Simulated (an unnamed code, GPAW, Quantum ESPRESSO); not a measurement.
# Angle-resolved view of the (100) face of bcc K (4-atom slab), part 4 of 7

How far below the vacuum do the levels of the (100) face of bcc K (4-atom slab) lie, and where along the normal do they sit?

unnamed code, Quantum ESPRESSO 7.5 and GPAW 26.7.0; DFT, LDA, plane-wave PAW, default files, scalar-relativistic (the session's first sound run).

So far, work function, upper face (eV): step 3 (relaxation, LDA) 2.42; step 4 (layer-resolved bands, DOS and potential, LDA) 2.39; step 6 (Quantum ESPRESSO: planar potential) 2.40.

### Step 7. Projected DOS and spectra

Level of this step: DFT, LDA, plane waves, ultrasoft GBRV pseudopotentials, scalar-relativistic (Quantum ESPRESSO).

projwfc.x splits the states by atom and shell, which the spectra need, since each shell has its own cross section.

Contents of projwfc.in:

```
&projwfc
  prefix = 'pes'
  outdir = './tmp'
  filpdos = 'pes'
  ngauss = 0
  degauss = 0.01102
  DeltaE = 0.05
  Emin = -30.23
  Emax = 11.77
/
```

Run with:

```bash
OMP_NUM_THREADS=1 mpirun -n 4 projwfc.x -in projwfc.in > projwfc.out
```

What it wrote:

```text
[banner, memory and clock lines left out]
Program PROJWFC v.7.5 starts

          URL

     ./tmp/pes.save/

     IMPORTANT: XC functional enforced from input :
     Exchange-correlation= PZ
                           (   1   1   0   0   0   0   0)
     Any further DFT definition will be discarded
     Please, verify this is what you really want

     Gaussian broadening (read from input): ngauss,degauss=   0    0.011020

     Calling projwave ....
     one sub-group per band group will be used

     linear algebra parallelized on   4 procs

  Problem Sizes
  natomwfc =           32
  nx       =           16
  nbnd     =           35
  nkstot   =           15
  npwx     =         4161
  nkb      =           72

     Atomic states used for projection
     (read from pseudopotential files):

     state #   1: atom   1 (K  ), wfc  1 (l=0 m= 1)
     state #   2: atom   1 (K  ), wfc  2 (l=1 m= 1)
     state #   3: atom   1 (K  ), wfc  2 (l=1 m= 2)
     state #   4: atom   1 (K  ), wfc  2 (l=1 m= 3)
     state #   5: atom   1 (K  ), wfc  3 (l=0 m= 1)
     state #   6: atom   1 (K  ), wfc  4 (l=1 m= 1)
     state #   7: atom   1 (K  ), wfc  4 (l=1 m= 2)
     state #   8: atom   1 (K  ), wfc  4 (l=1 m= 3)
     state #   9: atom   2 (K  ), wfc  1 (l=0 m= 1)
     state #  10: atom   2 (K  ), wfc  2 (l=1 m= 1)
     state #  11: atom   2 (K  ), wfc  2 (l=1 m= 2)
     state #  12: atom   2 (K  ), wfc  2 (l=1 m= 3)
     state #  13: atom   2 (K  ), wfc  3 (l=0 m= 1)
     state #  14: atom   2 (K  ), wfc  4 (l=1 m= 1)
     state #  15: atom   2 (K  ), wfc  4 (l=1 m= 2)
     state #  16: atom   2 (K  ), wfc  4 (l=1 m= 3)
[...]
state #  25: atom   4 (K  ), wfc  1 (l=0 m= 1)
     state #  26: atom   4 (K  ), wfc  2 (l=1 m= 1)
     state #  27: atom   4 (K  ), wfc  2 (l=1 m= 2)
     state #  28: atom   4 (K  ), wfc  2 (l=1 m= 3)
     state #  29: atom   4 (K  ), wfc  3 (l=0 m= 1)
     state #  30: atom   4 (K  ), wfc  4 (l=1 m= 1)
     state #  31: atom   4 (K  ), wfc  4 (l=1 m= 2)
     state #  32: atom   4 (K  ), wfc  4 (l=1 m= 3)

 k =   0.0000000000  0.0000000000  0.0000000000
==== e(   1) =   -32.43678 eV ====
     psi = 0.487*[#   1]+0.487*[#  25]+0.007*[#  14]+0.007*[#  22]+0.006*[#  13]
          +0.006*[#  21]
    |psi|^2 = 1.000
==== e(   2) =   -32.43678 eV ====
     psi = 0.480*[#   1]+0.480*[#  25]+0.017*[#  14]+0.017*[#  22]+0.002*[#  13]
          +0.002*[#  21]
    |psi|^2 = 1.000
==== e(   3) =   -32.12237 eV ====
     psi = 0.476*[#   9]+0.476*[#  17]+0.011*[#   6]+0.011*[#  30]+0.007*[#  14]
          +0.007*[#  22]+0.006*[#   5]+0.006*[#  29]
    |psi|^2 = 1.000
==== e(   4) =   -32.11784 eV ====
     psi = 0.478*[#   9]+0.478*[#  17]+0.008*[#  14]+0.008*[#  22]+0.007*[#  13]
          +0.007*[#  21]+0.005*[#   6]+0.005*[#  30]+0.002*[#   5]+0.002*[#  29]

    |psi|^2 = 1.000
==== e(   5) =   -16.11021 eV ====
     psi = 0.495*[#   2]+0.495*[#  26]+0.002*[#  10]+0.002*[#  18]+0.002*[#  14]
          +0.002*[#  22]
    |psi|^2 = 1.000
==== e(   6) =   -16.10964 eV ====
     psi = 0.498*[#   2]+0.498*[#  26]+0.001*[#  13]+0.001*[#  21]
    |psi|^2 = 1.000
==== e(   7) =   -16.08783 eV ====
     psi = 0.246*[#   3]+0.246*[#   4]+0.246*[#  27]+0.246*[#  28]+0.002*[#   7]
          +0.002*[#   8]+0.002*[#  31]+0.002*[#  32]+0.001*[#  11]+0.001*[#  12]
          +0.001*[#  19]+0.001*[#  20]
    |psi|^2 = 1.000
==== e(   8) =   -16.08783 eV ====
     psi = 0.246*[#   3]+0.246*[#   4]+0.246*[#  27]+0.246*[#  28]+0.002*[#   7]
          +0.002*[#   8]+0.002*[#  31]+0.002*[#  32]+0.001*[#  11]+0.001*[#  12]
          +0.001*[#  19]+0.001*[#  20]
    |psi|^2 = 1.000
==== e(   9) =   -16.08745 eV ====
     psi = 0.247*[#   3]+0.247*[#   4]+0.247*[#  27]+0.247*[#  28]+0.002*[#   7]
          +0.002*[#   8]+0.002*[#  31]+0.002*[#  32]+0.001*[#  11]+0.001*[#  12]
          +0.001*[#  19]+0.001*[#  20]
    |psi|^2 = 1.000
==== e(  10) =   -16.08745 eV ====
     psi = 0.247*[#   3]+0.247*[#   4]+0.247*[#  27]+0.247*[#  28]+0.002*[#   7]
          +0.002*[#   8]+0.002*[#  31]+0.002*[#  32]+0.001*[#  11]+0.001*[#  12]
          +0.001*[#  19]+0.001*[#  20]
    |psi|^2 = 1.000
==== e(  11) =   -15.80767 eV ====
     psi = 0.497*[#  10]+0.497*[#  18]+0.001*[#  13]+0.001*[#  21]
    |psi|^2 = 1.000
==== e(  12) =   -15.79531 eV ====
     psi = 0.247*[#  11]+0.247*[#  12]+0.247*[#  19]+0.247*[#  20]
    |psi|^2 = 1.000
==== e(  13) =   -15.79531 eV ====
     psi = 0.247*[#  11]+0.247*[#  12]+0.247*[#  19]+0.247*[#  20]
    |psi|^2 = 1.000
==== e(  14) =   -15.77901 eV ====
     psi = 0.491*[#  10]+0.491*[#  18]+0.003*[#   5]+0.003*[#  29]+0.002*[#   2]
          +0.002*[#   6]+0.002*[#  26]+0.002*[#  30]+0.001*[#  13]+0.001*[#  21]
          +0.001*[#  14]+0.001*[#  22]
    |psi|^2 = 1.000
==== e(  15) =   -15.76795 eV ====
     psi = 0.243*[#  11]+0.243*[#  12]+0.243*[#  19]+0.243*[#  20]+0.005*[#  15]
          +0.005*[#  16]+0.005*[#  23]+0.005*[#  24]
    |psi|^2 = 1.000
==== e(  16) =   -15.76795 eV ====
     psi = 0.243*[#  11]+0.243*[#  12]+0.243*[#  19]+0.243*[#  20]+0.005*[#  15]
          +0.005*[#  16]+0.005*[#  23]+0.005*[#  24]
    |psi|^2 = 1.000
[...]
psi = 0.294*[#  13]+0.294*[#  21]+0.169*[#   5]+0.169*[#  29]+0.023*[#   6]
          +0.023*[#  30]+0.007*[#   9]+0.007*[#  17]+0.004*[#  14]+0.004*[#  22]
          +0.002*[#   1]+0.002*[#  25]
[...]
psi = 0.255*[#   5]+0.255*[#  29]+0.162*[#  14]+0.162*[#  22]+0.072*[#  13]
          +0.072*[#  21]+0.005*[#   1]+0.005*[#  25]+0.003*[#   9]+0.003*[#  17]
          +0.001*[#  10]+0.001*[#  18]
[...]
psi = 0.175*[#  14]+0.175*[#  22]+0.152*[#   6]+0.152*[#  30]+0.142*[#   5]
          +0.142*[#  29]+0.014*[#  13]+0.014*[#  21]+0.005*[#   9]+0.005*[#  17]
          +0.002*[#  10]+0.002*[#  18]+0.001*[#   1]+0.001*[#  25]
[...]
psi = 0.416*[#   6]+0.416*[#  30]+0.020*[#   5]+0.020*[#  29]+0.013*[#  13]
          +0.013*[#  21]+0.012*[#  14]+0.012*[#  22]+0.003*[#   9]+0.003*[#  17]

[...]
+0.005*[#  21]
[...]
+0.001*[#  29]
[...]
+0.010*[#  29]
[...]
+0.013*[#   8]+0.013*[#  31]+0.013*[#  32]
[...]
+0.013*[#   8]+0.013*[#  31]+0.013*[#  32]
[...]
+0.054*[#  16]+0.054*[#  23]+0.054*[#  24]
[...]
+0.054*[#  16]+0.054*[#  23]+0.054*[#  24]
[...]
+0.003*[#  22]+0.002*[#   9]+0.002*[#  17]+0.001*[#   1]+0.001*[#  25]

[...]
psi = 0.059*[#   7]+0.059*[#   8]+0.059*[#  31]+0.059*[#  32]
[...]
+0.063*[#  18]+0.001*[#   2]+0.001*[#  26]+0.001*[#   5]
[...]
psi = 0.247*[#  11]+0.247*[#  12]+0.247*[#  19]+0.247*[#  20]
[...]
+0.001*[#   6]
[...]
+0.005*[#  16]+0.005*[#  23]+0.005*[#  24]
[...]
+0.002*[#  18]+0.001*[#   1]+0.001*[#  25]
[...]
+0.004*[#  31]+0.004*[#  32]+0.002*[#   9]+0.002*[#  17]
[...]
+0.002*[#   6]+0.002*[#  30]+0.001*[#   5]+0.001*[#  29]
[...]
+0.004*[#  21]
[...]
+0.002*[#   7]+0.002*[#   8]+0.002*[#  31]+0.002*[#  32]
[...]
+0.002*[#  13]+0.002*[#  21]
[...]
+0.011*[#  29]+0.001*[#  13]+0.001*[#  21]
[...]
+0.001*[#  22]+0.001*[#   9]+0.001*[#  17]
[...]
+0.010*[#  23]+0.010*[#  24]+0.001*[#   6]+0.001*[#  30]
[...]
+0.011*[#   8]+0.011*[#  31]+0.011*[#  32]
[...]
+0.002*[#  14]+0.002*[#  22]
[...]
k =   0.0000000000  0.2500000000  0.0000000000
[...]
+0.001*[#  29]
[...]
+0.001*[#  18]
[...]
psi = 0.496*[#   2]+0.496*[#  26]
[...]
+0.001*[#  13]+0.001*[#  21]
[...]
+0.002*[#   5]+0.002*[#  29]
[...]
+0.001*[#  28]
[...]
+0.001*[#  15]+0.001*[#  16]+0.001*[#  23]+0.001*[#  24]
[...]
+0.016*[#  31]+0.016*[#  32]+0.001*[#  10]+0.001*[#  18]
[...]
+0.003*[#  32]
[...]
+0.001*[#  18]
[...]
+0.002*[#  23]+0.002*[#  24]+0.002*[#   1]+0.002*[#  25]
[...]
+0.001*[#  15]+0.001*[#  16]+0.001*[#  23]+0.001*[#  24]
[...]
+0.003*[#  15]+0.003*[#  16]+0.003*[#  23]+0.003*[#  24]
[...]
k =   0.0000000000  0.3750000000  0.0000000000
[...]
+0.002*[#   6]+0.002*[#  30]+0.001*[#  14]+0.001*[#  22]
[...]
+0.003*[#  23]+0.003*[#  24]+0.001*[#  14]+0.001*[#  22]
[...]
+0.001*[#  23]+0.001*[#  24]
[...]
+0.002*[#  28]+0.002*[#  30]
[...]
+0.001*[#   5]+0.001*[#  29]
[...]
+0.001*[#  11]+0.001*[#  12]+0.001*[#  19]+0.001*[#  20]
[...]
+0.001*[#  20]+0.001*[#  30]
[...]
+0.001*[#   7]+0.001*[#   8]+0.001*[#  31]+0.001*[#  32]
[...]
+0.001*[#   7]+0.001*[#   8]+0.001*[#  31]+0.001*[#  32]
[...]
k =   0.0000000000 -0.5000000000  0.0000000000
[...]
k =   0.1250000000  0.1250000000  0.0000000000
[...]
psi = 0.497*[#   2]+0.497*[#  26]+0.001*[#  13]+0.001*[#  21]
[...]
k =   0.1250000000  0.2500000000  0.0000000000
[...]
psi = 0.496*[#   2]+0.496*[#  26]
[...]
k =   0.1250000000  0.3750000000  0.0000000000
[...]
k =   0.1250000000 -0.5000000000  0.0000000000
[...]
k =   0.2500000000  0.2500000000  0.0000000000
[...]
psi = 0.492*[#   2]+0.492*[#  26]+0.002*[#  14]+0.002*[#  22]
[...]
psi = 0.496*[#   2]+0.496*[#  26]
[...]
psi = 0.012*[#   7]+0.012*[#   8]+0.012*[#  31]+0.012*[#  32]
[...]
k =   0.2500000000  0.3750000000  0.0000000000
[...]
psi = 0.494*[#   2]+0.494*[#  26]
[...]
k =   0.2500000000 -0.5000000000  0.0000000000
[...]
+0.002*[#  24]+0.002*[#  30]+0.001*[#   2]+0.001*[#  26]
[...]
+0.002*[#  24]+0.002*[#  30]+0.001*[#   2]+0.001*[#  26]
[...]
+0.001*[#   7]+0.001*[#   8]+0.001*[#  31]+0.001*[#  32]
[...]
+0.001*[#   7]+0.001*[#   8]+0.001*[#  31]+0.001*[#  32]
[...]
+0.002*[#  19]+0.002*[#  20]+0.001*[#   1]+0.001*[#  25]
[...]
+0.002*[#  19]+0.002*[#  20]+0.001*[#   1]+0.001*[#  25]
[...]
+0.002*[#  17]+0.002*[#   5]+0.002*[#  29]
[...]
+0.003*[#  30]+0.001*[#   1]+0.001*[#  25]
[...]
k =   0.3750000000  0.3750000000  0.0000000000
[...]
psi = 0.496*[#   1]+0.496*[#  25]
[...]
+0.002*[#  24]+0.002*[#   6]+0.002*[#  30]
[...]
+0.002*[#  32]+0.001*[#  13]+0.001*[#  21]
[...]
+0.002*[#  28]+0.001*[#  14]+0.001*[#  22]
[...]
+0.001*[#  28]
[...]
+0.001*[#  23]+0.001*[#  24]
[...]
+0.001*[#  23]+0.001*[#  24]
[...]
+0.003*[#  26]+0.001*[#  14]+0.001*[#  22]
[...]
+0.006*[#  26]
[...]
+0.001*[#   6]+0.001*[#  30]
[...]
+0.002*[#  23]+0.002*[#  24]
[...]
+0.001*[#  27]+0.001*[#  28]
[...]
+0.001*[#  27]+0.001*[#  28]+0.001*[#  31]+0.001*[#  32]
[...]
+0.099*[#  18]
[...]
+0.001*[#  31]+0.001*[#  32]
[...]
+0.002*[#  19]+0.002*[#  20]
[...]
+0.001*[#  22]
[...]
+0.001*[#  28]
[...]
+0.002*[#  21]
    |psi|^2 = 0.932
==== e(  22) =     1.07138 eV ====
     psi = 0.140*[#   7]+0.140*[#   8]+0.140*[#  31]+0.140*[#  32]+0.088*[#  15]
[...]
+0.001*[#  27]+0.001*[#  28]
    |psi|^2 = 0.919
==== e(  23) =     1.25914 eV ====
     psi = 0.221*[#   5]+0.221*[#  29]+0.137*[#  14]+0.137*[#  22]+0.040*[#  13]
[...]
+0.001*[#   7]+0.001*[#   8]+0.001*[#  31]+0.001*[#  32]
    |psi|^2 = 0.850
==== e(  24) =     1.58799 eV ====
     psi = 0.140*[#  13]+0.140*[#  21]+0.068*[#  15]+0.068*[#  16]+0.068*[#  23]
          +0.068*[#  24]+0.038*[#   6]+0.038*[#  30]+0.017*[#   7]+0.017*[#   8]
          +0.017*[#  31]+0.017*[#  32]+0.003*[#   9]+0.003*[#  17]+0.001*[#   5]
          +0.001*[#  29]
    |psi|^2 = 0.708
==== e(  25) =     1.67741 eV ====
     psi = 0.082*[#  15]+0.082*[#  16]+0.082*[#  23]+0.082*[#  24]+0.067*[#  14]
          +0.067*[#  22]+0.066*[#   6]+0.066*[#  30]+0.037*[#  13]+0.037*[#  21]
          +0.021*[#   5]+0.021*[#  29]+0.002*[#   7]+0.002*[#   8]+0.002*[#  31]
          +0.002*[#  32]+0.001*[#   9]+0.001*[#  17]
    |psi|^2 = 0.723
==== e(  26) =     1.80523 eV ====
     psi = 0.164*[#   7]+0.164*[#   8]+0.164*[#  31]+0.164*[#  32]+0.043*[#  15]
          +0.043*[#  16]+0.043*[#  23]+0.043*[#  24]
    |psi|^2 = 0.827
==== e(  27) =     1.90386 eV ====
     psi = 0.174*[#  14]+0.174*[#  22]+0.142*[#   6]+0.142*[#  30]+0.030*[#   5]
          +0.030*[#  29]+0.024*[#   7]+0.024*[#   8]+0.024*[#  31]+0.024*[#  32]
          +0.023*[#  13]+0.023*[#  21]+0.002*[#  15]+0.002*[#  16]+0.002*[#  23]
          +0.002*[#  24]
    |psi|^2 = 0.844
==== e(  28) =     2.38476 eV ====
     psi = 0.188*[#   6]+0.188*[#  30]+0.035*[#  14]+0.035*[#  22]+0.004*[#  13]
          +0.004*[#  21]+0.003*[#  15]+0.003*[#  16]+0.003*[#  23]+0.003*[#  24]

    |psi|^2 = 0.472
==== e(  29) =     2.50048 eV ====
     psi = 0.083*[#   7]+0.083*[#   8]+0.083*[#  31]+0.083*[#  32]+0.081*[#  15]
          +0.081*[#  16]+0.081*[#  23]+0.081*[#  24]+0.001*[#  11]+0.001*[#  12]
```

This step gave:

| Property | Result |
| --- | --- |
| share of occupied states in no projected shell | 0.0017 of the occupied states in the window |
| DOS at the Fermi level | 3.396 states/eV/cell |

The DOS has structure finer than the step of the table below, so its rows give means over 2 eV, whole bins alone (the curve runs from -17.9 to 3.62 eV). Peaks (eV: height): total -15.9: 44.4, -15.6: 44.1, 3.1: 13.2; K 4p 0.9: 5.00, 1.8: 5.67, 2.4: 4.32, 3.1: 3.69; K 4s -1.2: 1.35, -0.5: 1.43, 0.1: 1.87, 1.8: 1.20; K 3p -15.9: 44.1, -15.6: 43.7.

The DOS by E, zero at the Fermi level; means over each step; values in states/eV/cell:

| E (eV) | total | K 4p | K 4s | K 3p |
| --- | --- | --- | --- | --- |
| -16 | 12.0 | 0.0988 | 0.0134 | 11.9 |
| -14 | 0 | 0 | 0 | 0 |
| -12 | 0 | 0 | 0 | 0 |
| -10 | 0 | 0 | 0 | 0 |
| -8 | 0 | 0 | 0 | 0 |
| -6 | 0 | 0 | 0 | 0 |
| -4 | 0 | 0 | 0 | 0 |
| -2 | 0.766 | 0.276 | 0.488 | 0 |
| 0 | 3.50 | 2.18 | 1.18 | 0 |
| 2 | 7.86 | 4.24 | 0.898 | 0 |

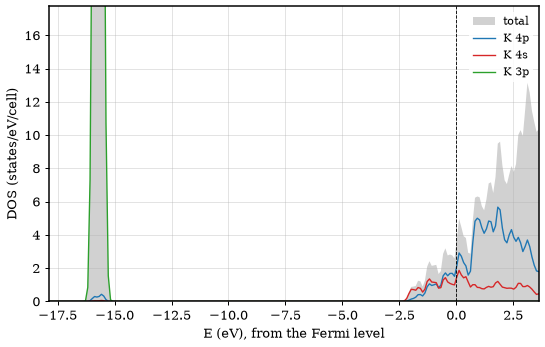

DOS, plotted against E. The peaks of deep states run off the scale.

Simulated valence spectra by photon energy, shown to 13 eV, since a deeper line would dwarf them at some energies; the 100 % can be that line's tail at the edge; this run's widths, added to any smearing of the DOS itself: Gaussian 0.2 eV, Lorentzian 0.05 eV. The intensity by binding energy, zero at the Fermi level; values in % of the maximum within 13 eV:

| binding energy (eV) | 21.2 eV | 60 eV | 1253.6 eV | 1486.7 eV | 9251.7 eV |
| --- | --- | --- | --- | --- | --- |
| -1 | 0.470 | 0.744 | 0.864 | 0.823 | 0.546 |
| 0 | 48.8 | 50.8 | 48.2 | 48.0 | 46.3 |
| 1 | 83.8 | 83.2 | 85.4 | 86.0 | 90.1 |
| 2 | 35.7 | 33.2 | 38.6 | 39.4 | 44.9 |
| 3 | 0.396 | 0.850 | 1.09 | 1.03 | 0.575 |
| 4 | 0.148 | 0.698 | 0.958 | 0.873 | 0.311 |
| 5 | 0.0796 | 0.741 | 1.05 | 0.943 | 0.263 |
| 6 | 0.0502 | 0.856 | 1.22 | 1.10 | 0.269 |
| 7 | 0.0346 | 1.04 | 1.49 | 1.34 | 0.304 |
| 8 | 0.0253 | 1.30 | 1.89 | 1.69 | 0.368 |
| 9 | 0.0194 | 1.70 | 2.48 | 2.22 | 0.471 |
| 10 | 0.0153 | 2.34 | 3.41 | 3.05 | 0.638 |
| 11 | 0.0124 | 3.42 | 5.01 | 4.48 | 0.929 |
| 12 | - | 5.50 | 8.09 | 7.23 | 1.49 |

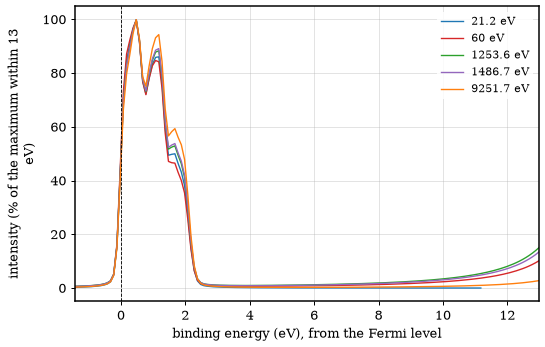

Intensity against binding energy.

Maxima picked by a test of local sharpness, so broad peaks and shoulders can be missing; peaks within 0.45 eV of a curve's cut are left out. Valence peaks, by row:

| photon energy (eV) | binding energy (eV) | height (% of the maximum within 13 eV) | main shell | its share (%) |
| --- | --- | --- | --- | --- |
| 21.2 | 1.652 | 50.58 | K 4s | 87.47 |
| 21.2 | 1.152 | 86.95 | K 4s | 81.68 |
| 21.2 | 0.4516 | 100 | K 4s | 73.8 |
| 60 | 15.85 | 16564 | K 3p | 99.96 |
| 60 | 1.652 | 47.1 | K 4s | 85.38 |
| 60 | 1.152 | 85.22 | K 4s | 81.02 |
| 60 | 0.4516 | 100 | K 4s | 72.76 |
| 1254 | 15.8 | 20899 | K 3p | 99.97 |
| 1254 | 15.65 | 20402 | K 3p | 99.97 |
| 1254 | 1.652 | 53.5 | K 4s | 89.45 |
| 1254 | 1.152 | 89.17 | K 4s | 84.99 |
| 1254 | 0.4516 | 100 | K 4s | 78.51 |
| 1487 | 15.8 | 18639 | K 3p | 99.97 |
| 1487 | 15.65 | 18239 | K 3p | 99.96 |
| 1487 | 1.652 | 54.34 | K 4s | 90.71 |
| 1487 | 1.152 | 89.97 | K 4s | 86.69 |
| 1487 | 0.4516 | 100 | K 4s | 80.78 |
| 9252 | 15.8 | 3796 | K 3p | 99.91 |
| 9252 | 15.65 | 3755 | K 3p | 99.89 |
| 9252 | 1.652 | 59.81 | K 4s | 98.25 |
| 9252 | 1.152 | 95.1 | K 4s | 97.38 |
| 9252 | 0.5016 | 100 | K 4s | 96.09 |

Spectra as before, but with a recipe of its own (widths, and in some runs the light), which changes peak heights and what is resolved: Gaussian 0.2 eV, Lorentzian 0.05 eV plus 0 times the binding energy, unpolarised light, analyser at 90°, emission 45° from the normal, Fermi edge at 20 K; some photon energies differ too.

(Continued in part 5 of 7.)

[Logs are printed without paths, hosts, clocks, repeated set-up lines and the standing remarks that a program may print on its own settings, such as how far it seeks lower states.]

[Hosts, paths, dates, database ids (printed as entryN), source tags and the programs' standing remarks are cut or masked in the printed files.]

[Maps of the electrostatic potential energy from the unnamed code leave out the sawtooth potential of an applied field or a dipole correction, so their vacuum need not be flat; work functions include it.]
